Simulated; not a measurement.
**Run report: CH$_{6}$BNS, single-point calculation**

CH$_{6}$BNS, SMILES BNCS, computed with RHF-CCSD(T), frozen core/def2-TZVPP.

The geometry comes from this level: PBE0-D4/def2-TZVP.

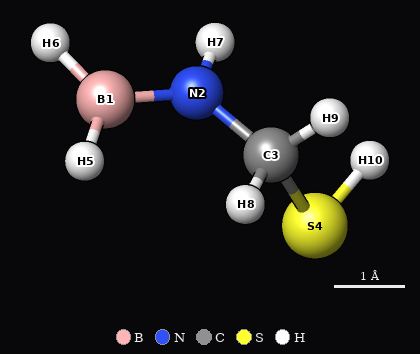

Figure 1. The structure (ball-and-stick view, seen at a tilt; atoms are numbered from 1 in the order of the input).

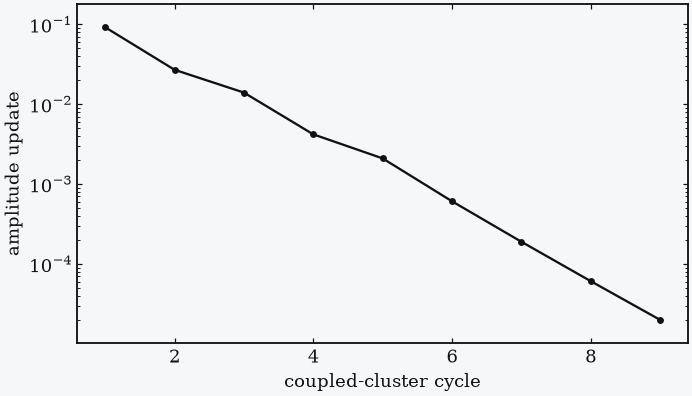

Figure 2. Convergence of the coupled-cluster equations: amplitude update against the coupled-cluster cycle. The residual falls at every step.

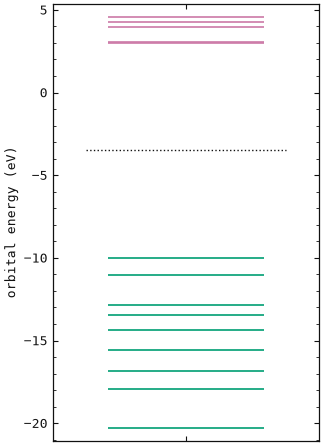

Figure 3. Orbital energies near the frontier; the dotted line parts filled from empty levels, and levels within 0.02 eV of each other stand side by side. Highest filled −10.00 eV, lowest empty 2.99 eV, 12.99 eV apart.

The input and output of the run follow.

The input:
```yaml
crystal:
  periodic: [false, false, false]
  atoms:
    - {symbol: B, position_ang: [-1.433323, 0.936857, 0.093316]}
    - {symbol: N, position_ang: [-0.123129, 0.528296, 0.292959]}
    - {symbol: C, position_ang: [0.389368, -0.796699, 0.095906]}
    - {symbol: S, position_ang: [1.559535, -0.976988, -1.286993]}
    - {symbol: H, position_ang: [-2.239567, 0.125481, -0.261166]}
    - {symbol: H, position_ang: [-1.716564, 2.081629, 0.289229]}
    - {symbol: H, position_ang: [0.575971, 1.201151, 0.569388]}
    - {symbol: H, position_ang: [-0.443989, -1.455976, -0.145832]}
    - {symbol: H, position_ang: [0.872863, -1.179223, 0.996610]}
    - {symbol: H, position_ang: [2.641837, -0.515729, -0.640518]}
basis:
  gaussian: {orbitals: def2-TZVPP}
correlation: {method: ccsd_t}
output: {orbitals: {seedname: orbitals}}
```

Command:
```bash
dft run in.yaml --threads 2 --pin off --events-out ev --progress --plain --max-ram 4352MiB
```

What the program printed:
```
Functional definition: HF
  name "HF"
  cite "Fock, Z. Phys. 61, 126 (1930) doi:10.1007/BF01340294"
  parent pbe
  exchange = exact_x
  correlation = 0
1273 factors; integrals over basis functions are off by at most 9.9e-4 eV
mean field evaluation 1: about -14095.4734 eV, gradient 3.2e1 eV
mean field evaluation 2: about -14095.6708 eV, gradient 3.2e1 eV
mean field evaluation 4: about -14098.3802 eV, gradient 4.3e0 eV
mean field evaluation 8: about -14098.4404 eV, gradient 2.5e-1 eV
mean field evaluation 16: about -14095.4743 eV, gradient 3.2e1 eV
mean field -14098.44085139 eV, -518.1081450222 hartree, gradient 1.8e-6 eV, S^2 0.000000; 0 other end points of the search recorded, 0 dependent functions left out
8 core orbitals not correlated: weight in the atoms' cores, before any rotation towards them, 1.000 or more for the frozen orbitals, at most 0.000 for the correlated occupied ones
reference -14098.44085139 eV, -518.1081450222 hartree; 12, 12 occupied and 199, 199 virtual orbitals, 1273 factors
second order -18.18212475 eV of doubles, -0.00000000 eV of singles
cycle   1  -18.87248937 eV  change   -6.9e-1 eV  update   9.2e-2
cycle   2  -19.36645558 eV  change   -4.9e-1 eV  update   2.7e-2
cycle   3  -19.45165464 eV  change   -8.5e-2 eV  update   1.4e-2
cycle   4  -19.44242963 eV  change    9.2e-3 eV  update   4.2e-3
cycle   5  -19.44305473 eV  change   -6.3e-4 eV  update   2.1e-3
cycle   6  -19.44294355 eV  change    1.1e-4 eV  update   6.1e-4
cycle   7  -19.44275691 eV  change    1.9e-4 eV  update   1.9e-4
cycle   8  -19.44279572 eV  change   -3.9e-5 eV  update   6.1e-5
cycle   9  -19.44280596 eV  change   -1.0e-5 eV  update   2.0e-5
perturbative correction -0.80931342 eV, -0.0297417195 hartree
Total energy: -14118.69297077 eV, -518.8523966820 hartree
```

Summary:

| quantity | value |
| --- | --- |
| outcome | converged |
| total energy | −14118.6930 eV |
| mean-field energy | −14098.4409 eV |
| CCSD correlation | −19.4428 eV |
| (T) correction | −0.8093 eV |
| T1 diagnostic | 0.013 |
| SCF solution under orbital rotations | stable |
| HOMO | −10.00 eV |
| LUMO | 2.99 eV |
| hardware | 2 threads of Intel Xeon @ 2.90GHz, 11 GiB of memory available, shared host |
| wall time | 78 s (CPU time 2.5 min) |
| peak memory | 3.4 GiB |
